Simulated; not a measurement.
**CH3F2GaO: single points with varied inputs**

Aim: run CH3F2GaO under a spread of inputs, and see what each costs and gives.

Program: an electronic-structure code, Gaussian basis. Level of theory: the settings change from run to run. These are calculated values, not measurements.

1 further run of the same task is left out (it didn't finish).

## (1) The molecule

The structure was relaxed beforehand with PBE0-D4 in a triple-zeta def2 set.

SMILES `C[O][Ga]([F])[F]`, 8 atoms, charge 0, spin multiplicity 1.

Atoms are counted from 1 here; the program's logs count them from 0.

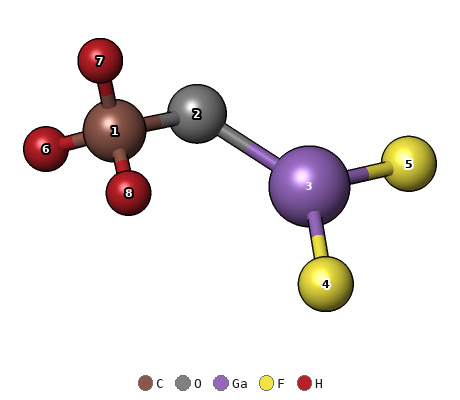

The structure; carbon brown, oxygen grey, gallium purple, fluorine yellow, hydrogen red; atoms are numbered from 1 in the order of the file.

## (2) wB97X-V/6-31G

This run has density fitting with def2-universal-jkfit.

File in.yaml:

```yaml
crystal:
  periodic: [false, false, false]
  atoms:
    - {symbol: C, position_ang: [-0.364216, -0.729588, 0.977918]}
    - {symbol: O, position_ang: [0.550157, 0.268696, 0.560305]}
    - {symbol: Ga, position_ang: [0.545030, 0.927152, -1.061412]}
    - {symbol: F, position_ang: [-0.595997, 0.385730, -2.257083]}
    - {symbol: F, position_ang: [1.675737, 2.144673, -1.540131]}
    - {symbol: H, position_ang: [-0.943315, -0.351254, 1.824814]}
    - {symbol: H, position_ang: [0.194103, -1.611212, 1.304719]}
    - {symbol: H, position_ang: [-1.061498, -1.034197, 0.190880]}
basis:
  gaussian: {orbitals: 6-31G, fitting: {mean_field: def2-universal-jkfit}}
hamiltonian: {xc: {name: wB97X-V}}
output: {forces: true}
```

The run is started by

```bash
$ dft run in.yaml --threads 2 --pin off --events-out ev --progress --plain --max-ram 32768MiB --backend cpu
```

The log of the run:

```text
Functional definition: wB97X-V
  name "wB97X-V"
  cite "Mardirossian & Head-Gordon, Phys. Chem. Chem. Phys. 16, 9904 (2014) doi:10.1039/C3CP54374A"
  cite "Becke, J. Chem. Phys. 107, 8554 (1997) doi:10.1063/1.475007"
  cite "Vydrov & Van Voorhis, J. Chem. Phys. 133, 244103 (2010) doi:10.1063/1.3521275"
  parameter omega = 0.3/bohr
  parameter cx = 0.167
  parameter cx1 = 0.603
  parameter cx2 = 1.194
  parameter css0 = 0.556
  parameter css1 = -0.257
  parameter cos0 = 1.219
  parameter cos1 = -1.850
  parameter b = 6.0
  parameter c = 0.01
  exchange = spin_sum(e_x_unif_sr(omega)*poly(b97_u_x, 1 - cx, cx1, cx2)) + cx*exact_x_sr(omega) + exact_x_lr(omega)
  correlation = spin_sum(e_c_pw_same_spin*poly(b97_u_same, css0, css1))
      + integral(e_c_pw_opposite_spin*poly(b97_u_opposite, cos0, cos1)) + vv10(b, c)
626 factors; integrals over basis functions are off by at most 4.3e-2 eV
626 factors; integrals over basis functions are off by at most 5.1e-7 eV
mean field evaluation 1: about -60922.6688 eV, gradient 5.8e1 eV
mean field evaluation 2: about -60921.8289 eV, gradient 6.8e1 eV
mean field evaluation 4: about -60928.4984 eV, gradient 2.0e0 eV
mean field evaluation 8: about -60928.5070 eV, gradient 3.4e-2 eV
mean field evaluation 16: about -60928.5070 eV, gradient 1.4e-5 eV
mean field -60928.50701310 eV, -2239.0813339061 hartree, gradient 1.4e-5 eV, S^2 0.000000; 0 other end points of the search recorded, 0 dependent functions left out
the calculation of the forces begins
reference -60928.50701055 eV, -2239.0813338124 hartree; 33, 33 occupied and 38, 38 virtual orbitals, 626 factors
Total energy: -60928.50701055 eV, -2239.0813338124 hartree
Atom 0 at    -0.364216    -0.729588     0.977918 Å, force    -0.639876    -0.855062     0.675455 eV/Å
Atom 1 at     0.550157     0.268696     0.560305 Å, force     0.513158     0.708329    -0.597685 eV/Å
Atom 2 at     0.545030     0.927152    -1.061412 Å, force     0.233748     0.088842     0.300531 eV/Å
Atom 3 at    -0.595997     0.385730    -2.257083 Å, force    -0.275326    -0.161468    -0.213663 eV/Å
Atom 4 at     1.675737     2.144673    -1.540131 Å, force     0.270138     0.300212    -0.137574 eV/Å
Atom 5 at    -0.943315    -0.351254     1.824814 Å, force    -0.023811    -0.010029     0.051466 eV/Å
Atom 6 at     0.194103    -1.611212     1.304719 Å, force     0.006471    -0.042655     0.037705 eV/Å
Atom 7 at    -1.061498    -1.034197     0.190880 Å, force    -0.084502    -0.028170    -0.116234 eV/Å
Dipole moment:    -0.266614    -0.365508     0.303072 e Å
```

Run time: 6 s. Hardware: 2 threads, shared host.

Largest force 1.264 eV/Å, dipole 2.62 D.

## (3) PBE/cc-pVTZ

Options: a grid of angular degree 47, D3(BJ) with three-body dispersion, relativity set to scalar, the search for lower states set to full.

Changes to in.yaml since step 2:

```diff
@@ -12,4 +12,5 @@
 basis:
-  gaussian: {orbitals: 6-31G, fitting: {mean_field: def2-universal-jkfit}}
-hamiltonian: {xc: {name: wB97X-V}}
+  gaussian: {orbitals: cc-pVTZ, final_grid: {core_spheres: 20, valence_spheres: 16, degree: 47}}
+hamiltonian: {xc: {name: PBE}, dispersion: d3bjatm, pseudopotentials: {relativity: scalar}}
+scf: {lower_state_search: full}
 output: {forces: true}
```

Launched as before.

The log of the run:

```text
Functional definition: PBE
  name "PBE"
  cite "Perdew, Burke & Ernzerhof, Phys. Rev. Lett. 77, 3865 (1996) doi:10.1103/PhysRevLett.77.3865"
  parent pbe
  parameter kappa = 0.804
  parameter beta = 0.06672455060314922
  exchange = pbe_x(kappa = kappa, mu = beta*pi^2/3)
  correlation = pbe_c(beta = beta)
1166 factors; their error is unknown
mean field evaluation 1: about -61337.5258 eV, gradient 8.7e1 eV
mean field evaluation 2: about -61264.7512 eV, gradient 2.1e2 eV
mean field evaluation 4: about -61349.8263 eV, gradient 1.7e1 eV
mean field evaluation 8: about -61350.2297 eV, gradient 4.0e-1 eV
mean field evaluation 16: about -61350.1958 eV, gradient 6.3e-4 eV
mean field -61350.19575519 eV, -2254.5781093471 hartree, gradient 1.2e-5 eV, S^2 0.000000; 0 other end points of the search recorded, 0 dependent functions left out
the calculation of the forces begins
reference -61350.19580291 eV, -2254.5781111006 hartree; 33, 33 occupied and 172, 172 virtual orbitals, 1166 factors
Total energy: -61350.30823807 eV, -2254.5822430164 hartree
Relativity: scalar
Atom 0 at    -0.364216    -0.729588     0.977918 Å, force    -0.235573    -0.200596    -0.029846 eV/Å
Atom 1 at     0.550157     0.268696     0.560305 Å, force     0.432903     0.252902     0.338223 eV/Å
Atom 2 at     0.545030     0.927152    -1.061412 Å, force    -0.023438    -0.072084     0.124406 eV/Å
Atom 3 at    -0.595997     0.385730    -2.257083 Å, force    -0.383362    -0.188422    -0.386260 eV/Å
Atom 4 at     1.675737     2.144673    -1.540131 Å, force     0.358946     0.382911    -0.143293 eV/Å
Atom 5 at    -0.943315    -0.351254     1.824814 Å, force    -0.123659     0.082875     0.173206 eV/Å
Atom 6 at     0.194103    -1.611212     1.304719 Å, force     0.118374    -0.184674     0.062279 eV/Å
Atom 7 at    -1.061498    -1.034197     0.190880 Å, force    -0.144191    -0.072912    -0.138716 eV/Å
Dipole moment:    -0.178109    -0.289529     0.313284 e Å
```

Wall time 7.5 s (2 threads, shared host).

Largest force 0.605 eV/Å, dipole 2.22 D.

## (4) wPBEh/pcseg-2

Set apart from the defaults: charge +1, multiplicity 2, atoms shaken by 0.15 Å.

File in.yaml:

```yaml
crystal:
  periodic: [false, false, false]
  atoms:
    - {symbol: C, position_ang: [-0.354054, -0.650439, 0.910571]}
    - {symbol: O, position_ang: [0.554246, 0.235543, 0.483445]}
    - {symbol: Ga, position_ang: [0.485893, 1.079623, -1.164888]}
    - {symbol: F, position_ang: [-0.310784, 0.395897, -2.335100]}
    - {symbol: F, position_ang: [1.817242, 2.380053, -1.589959]}
    - {symbol: H, position_ang: [-0.951303, -0.083893, 1.663176]}
    - {symbol: H, position_ang: [-0.019838, -1.517139, 1.451749]}
    - {symbol: H, position_ang: [-1.034426, -1.066487, 0.309134]}
basis:
  gaussian: {orbitals: pcseg-2}
total_charge: 1
magnetization: {spin_polarized: true, initial_magnetization: 1}
hamiltonian: {xc: {name: wPBEh}}
```

The command is unchanged.

The log of the run:

```text
Functional definition: wPBEh
  name "wPBEh"
  cite "Heyd, Scuseria & Ernzerhof, J. Chem. Phys. 118, 8207 (2003) doi:10.1063/1.1564060"
  cite "Krukau, Vydrov, Izmaylov & Scuseria, J. Chem. Phys. 125, 224106 (2006) doi:10.1063/1.2404663"
  cite "Heyd & Scuseria, J. Chem. Phys. 120, 7274 (2004) doi:10.1063/1.1668634"
  cite "Ernzerhof & Perdew, J. Chem. Phys. 109, 3313 (1998) doi:10.1063/1.476928"
  cite "Perdew, Burke & Ernzerhof, Phys. Rev. Lett. 77, 3865 (1996) doi:10.1103/PhysRevLett.77.3865"
  parent pbe
  parameter a = 0.25
  parameter omega = 0.11/bohr
  exchange = wpbe_x - a*pbe_x_sr(omega) + a*exact_x_sr(omega)
  correlation = pbe_c
1184 factors; their error is unknown
83 factors; integrals over basis functions are off by at most 4.1e-7 eV
mean field evaluation 1: about -60907.5697 eV, gradient 7.4e1 eV
mean field evaluation 2: about -60801.5525 eV, gradient 1.7e2 eV
mean field evaluation 4: about -60924.1865 eV, gradient 1.1e1 eV
mean field evaluation 8: about -60924.7197 eV, gradient 3.8e-1 eV
mean field evaluation 16: about -60925.0152 eV, gradient 1.3e-2 eV
mean field evaluation 32: about -60924.8621 eV, gradient 1.1e0 eV
mean field -60925.01521800 eV, -2238.9530128028 hartree, gradient 2.9e-5 eV, S^2 0.755590; 4 other end points of the search recorded, 0 dependent functions left out
reference -60925.01526352 eV, -2238.9530144756 hartree; 33, 32 occupied and 172, 173 virtual orbitals, 1184 factors
Total energy: -60925.01526352 eV, -2238.9530144756 hartree
```

Wall time 27 s (2 threads, shared host); peak memory 0.76 GiB.

⟨S²⟩ 0.756.

## (5) B2PLYP/x2c-TZVPPall

Set apart from the defaults: coordinates scaled by 0.96, the search for lower states set to off.

File in.yaml:

```yaml
crystal:
  periodic: [false, false, false]
  atoms:
    - {symbol: C, position_ang: [-0.349647, -0.700405, 0.938801]}
    - {symbol: O, position_ang: [0.528150, 0.257948, 0.537893]}
    - {symbol: Ga, position_ang: [0.523229, 0.890066, -1.018955]}
    - {symbol: F, position_ang: [-0.572158, 0.370301, -2.166799]}
    - {symbol: F, position_ang: [1.608708, 2.058886, -1.478526]}
    - {symbol: H, position_ang: [-0.905583, -0.337203, 1.751822]}
    - {symbol: H, position_ang: [0.186338, -1.546764, 1.252530]}
    - {symbol: H, position_ang: [-1.019038, -0.992829, 0.183245]}
basis:
  gaussian: {orbitals: x2c-TZVPPall}
hamiltonian: {xc: {name: B2PLYP}}
scf: {lower_state_search: off}
```

Launched as before.

The log of the run:

```text
Functional definition: B2PLYP
  name "B2PLYP"
  cite "Grimme, J. Chem. Phys. 124, 034108 (2006) doi:10.1063/1.2148954"
  cite "Becke, Phys. Rev. A 38, 3098 (1988) doi:10.1103/PhysRevA.38.3098"
  cite "Lee, Yang & Parr, Phys. Rev. B 37, 785 (1988) doi:10.1103/PhysRevB.37.785"
  parameter a = 0.53
  parameter c = 0.27
  exchange = (1 - a)*b88_x + a*exact_x
  correlation = (1 - c)*lyp_c + c*(mp2_os + mp2_ss)
these checks for a lower state are left out or cut short: stability, starts, cluster_reference, orbital_swaps, neighbouring_geometries, increment
1353 factors; integrals over basis functions are off by at most 1.0e-3 eV
mean field evaluation 1: about -61442.3690 eV, gradient 6.6e1 eV
mean field evaluation 2: about -61442.4825 eV, gradient 6.6e1 eV
mean field evaluation 4: about -61449.1780 eV, gradient 6.5e0 eV
mean field evaluation 8: about -61449.2482 eV, gradient 6.1e-1 eV
mean field evaluation 16: about -61449.2488 eV, gradient 9.1e-5 eV
mean field -61449.24883667 eV, -2258.2182429506 hartree, gradient 4.1e-6 eV, S^2 0.000000; 0 other end points of the search recorded, 0 dependent functions left out
13 core orbitals not correlated: weight in the atoms' cores, before any rotation towards them, 1.000 or more for the frozen orbitals, at most 0.000 for the correlated occupied ones
reference -61449.24898863 eV, -2258.2182485353 hartree; 20, 20 occupied and 181, 181 virtual orbitals, 1353 factors
second order -37.22361541 eV of doubles, -0.00000000 eV of singles
Total energy: -61459.29936479 eV, -2258.5875930468 hartree
Relativity: scalar
Checks for a lower state left out: stability, starts, cluster_reference, orbital_swaps, neighbouring_geometries, increment
```

It took 8.5 s on 2 threads, shared host; peak memory 0.5 GiB.

## (6) r2SCANh/def2-SVPD

This run has charge -1, multiplicity 2, coordinates scaled by 0.92, density fitting with cc-pVTZ-jkfit.

File in.yaml:

```yaml
crystal:
  periodic: [false, false, false]
  atoms:
    - {symbol: C, position_ang: [-0.335079, -0.671221, 0.899684]}
    - {symbol: O, position_ang: [0.506144, 0.247200, 0.515480]}
    - {symbol: Ga, position_ang: [0.501428, 0.852980, -0.976499]}
    - {symbol: F, position_ang: [-0.548318, 0.354872, -2.076516]}
    - {symbol: F, position_ang: [1.541678, 1.973099, -1.416921]}
    - {symbol: H, position_ang: [-0.867850, -0.323153, 1.678829]}
    - {symbol: H, position_ang: [0.178574, -1.482315, 1.200342]}
    - {symbol: H, position_ang: [-0.976578, -0.951461, 0.175609]}
basis:
  gaussian: {orbitals: def2-SVPD, fitting: {mean_field: cc-pVTZ-jkfit}}
total_charge: -1
magnetization: {spin_polarized: true, initial_magnetization: 1}
hamiltonian: {xc: {name: r2SCANh}}
output: {forces: true}
```

The command is unchanged.

The log of the run:

```text
Functional definition: r2SCANh
  name "r2SCANh"
  cite "Bursch, Neugebauer, Ehlert & Grimme, J. Chem. Phys. 156, 134105 (2022) doi:10.1063/5.0086040"
  cite "Furness, Kaplan, Ning, Perdew & Sun, J. Phys. Chem. Lett. 11, 8208 (2020) doi:10.1021/acs.jpclett.0c02405"
  cite "Furness, Kaplan, Ning, Perdew & Sun, J. Phys. Chem. Lett. 11, 9248 (2020) doi:10.1021/acs.jpclett.0c03077"
  parent r2scan
  parameter a = 0.1
  parameter k0 = 0.174
  parameter k1 = 0.065
  parameter a1 = 4.9479
  exchange = (1 - a)*r2scan_x(k0 = k0, k1 = k1, a1 = a1) + a*exact_x
  correlation = r2scan_c
613 factors; integrals over basis functions are off by at most 1.9e-1 eV
mean field evaluation 1: about -60923.3742 eV, gradient 3.2e1 eV
mean field evaluation 2: about -60917.5774 eV, gradient 5.3e1 eV
mean field evaluation 4: about -60927.1602 eV, gradient 2.6e0 eV
mean field evaluation 8: about -60927.1822 eV, gradient 9.1e-2 eV
mean field evaluation 16: about -60927.1823 eV, gradient 6.8e-5 eV
mean field -60927.18229640 eV, -2239.0326514654 hartree, gradient 6.8e-5 eV, S^2 0.750886; 0 other end points of the search recorded, 0 dependent functions left out
the calculation of the forces begins
reference -60927.18232247 eV, -2239.0326524234 hartree; 34, 33 occupied and 117, 118 virtual orbitals, 613 factors
Total energy: -60927.18232247 eV, -2239.0326524234 hartree
Atom 0 at    -0.335079    -0.671221     0.899684 Å, force    -0.079717    -0.275289     0.497998 eV/Å
Atom 1 at     0.506144     0.247200     0.515480 Å, force     3.281556     1.134824     4.488212 eV/Å
Atom 2 at     0.501428     0.852980    -0.976499 Å, force     0.136543     0.095600     0.050330 eV/Å
Atom 3 at    -0.548318     0.354872    -2.076516 Å, force    -4.747789    -2.295860    -4.866661 eV/Å
Atom 4 at     1.541678     1.973099    -1.416921 Å, force     4.886594     5.228658    -1.984062 eV/Å
Atom 5 at    -0.867850    -0.323153     1.678829 Å, force    -2.523282     1.148039     3.384203 eV/Å
Atom 6 at     0.178574    -1.482315     1.200342 Å, force     1.863741    -3.708896     1.377844 eV/Å
Atom 7 at    -0.976578    -0.951461     0.175609 Å, force    -2.817646    -1.327076    -2.947864 eV/Å
Dipole moment:    -0.239846    -0.419880     0.498606 e Å
```

Wall time 14 s (2 threads, shared host).

Largest force 7.427 eV/Å, ⟨S²⟩ 0.751.

(Part 1 of 2 ends here.)
